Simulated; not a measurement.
# SiH₅ (doublet): correlated methods under varied settings at distance H1–H2 along a hydrogen transfer = 1.115 Å

What do other methods and options give for SiH₅ (doublet) at this geometry, and how long do they take?

Method: the settings change from run to run; program: unnamed code, Gaussian basis.

5 further runs of the same task are left out: 2 that didn't finish, 3 set aside as unsound or not needed.

## (1) The system

The geometry derives from fragments relaxed apart (PBE0/def2-TZVP) and kept rigid, so it is no stationary point. A hydrogen atom is moved between rigid fragments.

6 atoms, charge 0, spin multiplicity 2.

Atoms are counted from 1 here; the program's logs count them from 0.

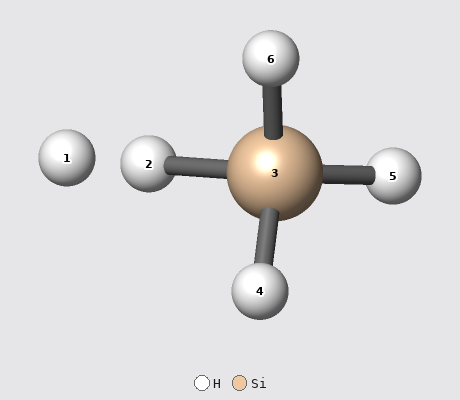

The structure; hydrogen white, silicon light orange; atoms are numbered from 1 in the order of the file.

## (2) CCSDT(Q)/B on ROHF/6-31G

in.yaml

```yaml
crystal:
  periodic: [false, false, false]
  atoms:
    - {symbol: H, position_ang: [-2.734658, 0.000000, -0.000002]}
    - {symbol: H, position_ang: [-1.619658, 0.000000, -0.000001]}
    - {symbol: Si, position_ang: [0.097342, 0.000000, 0.000000]}
    - {symbol: H, position_ang: [0.547316, -1.416253, 0.000000]}
    - {symbol: H, position_ang: [0.547317, 0.708126, -1.226511]}
    - {symbol: H, position_ang: [0.547315, 0.708127, 1.226511]}
basis:
  gaussian: {orbitals: 6-31G}
magnetization: {spin_polarized: false, initial_magnetization: 1}
correlation: {method: ccsdt_q_b, electrons: outside_noble_gas}
scf: {lower_state_search: full}
output: {forces: true}
```

Run with:

```sh
$ dft run in.yaml --threads 1 --pin off --events-out ev --progress --plain --max-ram 2393MiB
```

Log (excerpt; [...] marks lines left out):

```text
Functional definition: HF
  name "HF"
  cite "Fock, Z. Phys. 61, 126 (1930) doi:10.1007/BF01340294"
  parent pbe
[...]
508 factors; integrals over basis functions are off by at most 6.1e-8 eV
[...]
mean field -7936.04479490 eV, -291.6442669681 hartree, gradient 2.1e-6 eV, S^2 0.750000; 3 other end points of the search recorded, 0 dependent functions left out
5 core orbitals not correlated: weight in the atoms' cores, before any rotation towards them, 1.000 or more for the frozen orbitals, at most 0.000 for the correlated occupied ones
reference -7936.04479490 eV, -291.6442669681 hartree; 5, 4 occupied and 13, 14 virtual orbitals, 508 factors
second order -1.85053576 eV of doubles, -0.09432200 eV of singles
cycle   1  -2.44575278 eV  change   -5.0e-1 eV  update   6.4e-2
[...]
cycle  14  -2.77761324 eV  change    1.3e-7 eV  update   2.4e-7
perturbative correction -0.00112031 eV, -0.0000411706 hartree
[...]
Total energy: -7938.82352845 eV, -291.7463835426 hartree
Atom 0 at    -2.734658     0.000000    -0.000002 Å, force     0.555308     0.000000     0.000000 eV/Å
Atom 1 at    -1.619658     0.000000    -0.000001 Å, force    -0.504397    -0.000000    -0.000000 eV/Å
Atom 2 at     0.097342     0.000000     0.000000 Å, force    -0.660316    -0.000001    -0.000000 eV/Å
Atom 3 at     0.547316    -1.416253     0.000000 Å, force     0.203135    -0.491218     0.000000 eV/Å
Atom 4 at     0.547317     0.708126    -1.226511 Å, force     0.203136     0.245609    -0.425408 eV/Å
Atom 5 at     0.547315     0.708127     1.226511 Å, force     0.203135     0.245609     0.425408 eV/Å
Dipole moment:     0.108433     0.000000     0.000000 e Å
```

It took 9.5 s on 1 thread of Arm Neoverse V2, shared host.

From the report: correlation -2.7787 eV; T1 0.029; largest double amplitude 0.07.

## (3) MRCISD+Q(3,2)/6-31G

Changes to in.yaml since step 2:

```diff
@@ -12,4 +12,3 @@
 magnetization: {spin_polarized: false, initial_magnetization: 1}
-correlation: {method: ccsdt_q_b, electrons: outside_noble_gas}
-scf: {lower_state_search: full}
-output: {forces: true}
+hamiltonian: {pseudopotentials: {relativity: none}}
+correlation: {method: fic_mrcisd_q, electrons: valence, active_space: {window: {electrons: 3, orbitals: 2}, states: [{multiplicity: 2, weights: [1, 1]}]}}
```

Same command.

Log:

```text
Functional definition: HF
  name "HF"
  cite "Fock, Z. Phys. 61, 126 (1930) doi:10.1007/BF01340294"
  parent pbe
  exchange = exact_x
  correlation = 0
508 factors; integrals over basis functions are off by at most 6.1e-8 eV
mean field evaluation 1: about -7935.5022 eV, gradient 7.5e0 eV
mean field evaluation 2: about -7935.5056 eV, gradient 7.5e0 eV
mean field evaluation 4: about -7936.0012 eV, gradient 8.7e-1 eV
mean field evaluation 8: about -7936.0448 eV, gradient 3.8e-2 eV
mean field -7936.04479490 eV, -291.6442669681 hartree, gradient 2.1e-6 eV, S^2 0.750000; 0 other end points of the search recorded, 0 dependent functions left out
reference -7936.04479490 eV, -291.6442669681 hartree; 10, 9 occupied and 13, 14 virtual orbitals, 508 factors
state -7935.92141895 eV, -291.6397329858 hartree
state -7928.61821179 eV, -291.3713450727 hartree
contracted CI cycle   1: correlation 0.00000000 eV, 0.0000000000 hartree, residual 1.09e1 eV
contracted CI cycle   2: correlation -2.59608606 eV, -0.0954044032 hartree, residual 1.97e0 eV
contracted CI cycle   3: correlation -2.70530740 eV, -0.0994182132 hartree, residual 5.00e-1 eV
contracted CI cycle   4: correlation -2.71092629 eV, -0.0996247035 hartree, residual 1.22e-1 eV
contracted CI cycle   5: correlation -2.71127288 eV, -0.0996374404 hartree, residual 3.63e-2 eV
contracted CI cycle   6: correlation -2.71130323 eV, -0.0996385557 hartree, residual 8.72e-3 eV
contracted CI cycle   7: correlation -2.71130509 eV, -0.0996386243 hartree, residual 2.93e-3 eV
contracted CI cycle   8: correlation -2.71130526 eV, -0.0996386304 hartree, residual 8.00e-4 eV
state -7935.92141895 eV, -291.6397329858 hartree; corrected -7938.84195529 eV, -291.7470607167 hartree
contracted CI cycle   1: correlation 0.00000000 eV, 0.0000000000 hartree, residual 1.08e1 eV
contracted CI cycle   2: correlation -3.38311511 eV, -0.1243271871 hartree, residual 2.78e0 eV
contracted CI cycle   3: correlation -3.69026117 eV, -0.1356145968 hartree, residual 1.18e0 eV
contracted CI cycle   4: correlation -3.73841146 eV, -0.1373840871 hartree, residual 5.06e-1 eV
contracted CI cycle   5: correlation -3.74791311 eV, -0.1377332663 hartree, residual 2.12e-1 eV
contracted CI cycle   6: correlation -3.74960480 eV, -0.1377954348 hartree, residual 9.33e-2 eV
contracted CI cycle   7: correlation -3.74989761 eV, -0.1378061954 hartree, residual 4.34e-2 eV
contracted CI cycle   8: correlation -3.74994383 eV, -0.1378078940 hartree, residual 1.50e-2 eV
contracted CI cycle   9: correlation -3.74995085 eV, -0.1378081520 hartree, residual 4.94e-3 eV
contracted CI cycle  10: correlation -3.74995156 eV, -0.1378081780 hartree, residual 1.65e-3 eV
contracted CI cycle  11: correlation -3.74995163 eV, -0.1378081805 hartree, residual 4.46e-4 eV
contracted CI cycle  12: correlation -3.74995163 eV, -0.1378081806 hartree, residual 1.31e-4 eV
contracted CI cycle  13: correlation -3.74995163 eV, -0.1378081807 hartree, residual 4.23e-5 eV
state -7928.61821179 eV, -291.3713450727 hartree; corrected -7934.00588111 eV, -291.5693382683 hartree
state -7935.50232172 eV, -291.6243314464 hartree
state -7928.56111856 eV, -291.3692469353 hartree
contracted CI cycle   1: correlation 0.00000000 eV, 0.0000000000 hartree, residual 1.11e1 eV
contracted CI cycle   2: correlation -2.90090601 eV, -0.1066063294 hartree, residual 2.11e0 eV
contracted CI cycle   3: correlation -3.03770573 eV, -0.1116336265 hartree, residual 5.78e-1 eV
contracted CI cycle   4: correlation -3.04763287 eV, -0.1119984422 hartree, residual 1.91e-1 eV
contracted CI cycle   5: correlation -3.04913829 eV, -0.1120537655 hartree, residual 8.22e-2 eV
contracted CI cycle   6: correlation -3.04934558 eV, -0.1120613833 hartree, residual 2.38e-2 eV
contracted CI cycle   7: correlation -3.04936181 eV, -0.1120619795 hartree, residual 7.04e-3 eV
contracted CI cycle   8: correlation -3.04936308 eV, -0.1120620264 hartree, residual 1.87e-3 eV
contracted CI cycle   9: correlation -3.04936317 eV, -0.1120620295 hartree, residual 4.89e-4 eV
contracted CI cycle  10: correlation -3.04936317 eV, -0.1120620296 hartree, residual 1.39e-4 eV
state -7935.50232172 eV, -291.6243314464 hartree; corrected -7938.88141501 eV, -291.7485108346 hartree
contracted CI cycle   1: correlation 0.00000000 eV, 0.0000000000 hartree, residual 1.08e1 eV
contracted CI cycle   2: correlation -2.89053278 eV, -0.1062251206 hartree, residual 2.24e0 eV
contracted CI cycle   3: correlation -3.04870317 eV, -0.1120377749 hartree, residual 6.94e-1 eV
contracted CI cycle   4: correlation -3.06802705 eV, -0.1127479146 hartree, residual 3.27e-1 eV
contracted CI cycle   5: correlation -3.07551428 eV, -0.1130230650 hartree, residual 3.05e-1 eV
contracted CI cycle   6: correlation -3.08598759 eV, -0.1134079523 hartree, residual 4.48e-1 eV
contracted CI cycle   7: correlation -3.10477523 eV, -0.1140983853 hartree, residual 5.25e-1 eV
contracted CI cycle   8: correlation -3.11749596 eV, -0.1145658633 hartree, residual 3.14e-1 eV
contracted CI cycle   9: correlation -3.12232595 eV, -0.1147433624 hartree, residual 1.75e-1 eV
contracted CI cycle  10: correlation -3.12377140 eV, -0.1147964815 hartree, residual 9.34e-2 eV
contracted CI cycle  11: correlation -3.12413713 eV, -0.1148099220 hartree, residual 4.58e-2 eV
contracted CI cycle  12: correlation -3.12422141 eV, -0.1148130190 hartree, residual 2.12e-2 eV
contracted CI cycle  13: correlation -3.12424238 eV, -0.1148137899 hartree, residual 1.15e-2 eV
contracted CI cycle  14: correlation -3.12424719 eV, -0.1148139664 hartree, residual 5.77e-3 eV
contracted CI cycle  15: correlation -3.12424851 eV, -0.1148140152 hartree, residual 3.96e-3 eV
contracted CI cycle  16: correlation -3.12424939 eV, -0.1148140474 hartree, residual 4.03e-3 eV
contracted CI cycle  17: correlation -3.12425057 eV, -0.1148140908 hartree, residual 4.56e-3 eV
contracted CI cycle  18: correlation -3.12425181 eV, -0.1148141364 hartree, residual 3.39e-3 eV
contracted CI cycle  19: correlation -3.12425229 eV, -0.1148141541 hartree, residual 1.72e-3 eV
contracted CI cycle  20: correlation -3.12425240 eV, -0.1148141581 hartree, residual 8.88e-4 eV
contracted CI cycle  21: correlation -3.12425243 eV, -0.1148141590 hartree, residual 4.09e-4 eV
contracted CI cycle  22: correlation -3.12425243 eV, -0.1148141592 hartree, residual 1.80e-4 eV
contracted CI cycle  23: correlation -3.12425243 eV, -0.1148141592 hartree, residual 6.27e-5 eV
state -7928.56111856 eV, -291.3692469353 hartree; corrected -7932.89830494 eV, -291.5286355951 hartree
state -7935.92141895 eV, -291.6397329858 hartree; corrected -7938.84195529 eV, -291.7470607167 hartree
state -7928.61821179 eV, -291.3713450727 hartree; corrected -7934.00588111 eV, -291.5693382683 hartree
1 active orbitals were swapped for others, from the solution at -7932.03168973 eV, -291.4967880735 hartree to that at -7932.26980724 eV, -291.5055387305 hartree; typed "places" are swapped only where nearly empty or full, and so, without "given_window_search", are "orbital_numbers", "shells" and a window whose orbitals a file names under [Active]
Total energy: -7936.42391820 eV, -291.6581994925 hartree
```

Run time: 0.6 s. Hardware: 1 thread of Arm Neoverse V2, shared host.

From the report: 2 determinants; active occupations (of the averaged states) 1.50, 1.50.

## (4) BCCD(T)/6-31G

Changes to in.yaml since step 3:

```diff
@@ -11,4 +11,4 @@
   gaussian: {orbitals: 6-31G}
-magnetization: {spin_polarized: false, initial_magnetization: 1}
-hamiltonian: {pseudopotentials: {relativity: none}}
-correlation: {method: fic_mrcisd_q, electrons: valence, active_space: {window: {electrons: 3, orbitals: 2}, states: [{multiplicity: 2, weights: [1, 1]}]}}
+magnetization: {spin_polarized: true, initial_magnetization: 1}
+hamiltonian: {xc: {name: PBE0}}
+correlation: {method: bccd_t, electrons: valence}
```

Launched as before.

Log (excerpt; [...] marks lines left out):

```text
Functional definition: PBE0
  name "PBE0"
  cite "Adamo & Barone, J. Chem. Phys. 110, 6158 (1999) doi:10.1063/1.478522"
  cite "Perdew, Burke & Ernzerhof, Phys. Rev. Lett. 77, 3865 (1996) doi:10.1103/PhysRevLett.77.3865"
  parent pbe
[...]
300 factors; integrals over basis functions are off by at most 6.3e-4 eV
[...]
mean field -7950.95210671 eV, -292.1921005727 hartree, gradient 9.8e-6 eV, S^2 0.761098; 0 other end points of the search recorded, 0 dependent functions left out
5 core orbitals not correlated: weight in the atoms' cores, before any rotation towards them, 1.000 or more for the frozen orbitals, at most 0.000 for the correlated occupied ones
reference -7936.03519265 eV, -291.6439140920 hartree; 5, 4 occupied and 13, 14 virtual orbitals, 300 factors
second order -1.88749085 eV of doubles, -0.13106737 eV of singles
cycle   1  -2.46770837 eV  change   -4.5e-1 eV  update   5.6e-2
[...]
cycle  10  -2.71196750 eV  change   -2.4e-6 eV  update   7.8e-6
perturbative correction -0.02955656 eV, -0.0010861834 hartree
Total energy: -7938.77671671 eV, -291.7446632429 hartree
```

Run time: 0.84 s. Hardware: 1 thread of Arm Neoverse V2, shared host.

From the report: ⟨S²⟩ of the determinant 0.761 (pure doublet: 0.75); correlation -2.7415 eV; largest double amplitude 0.06.

[end of part 1 of 2]
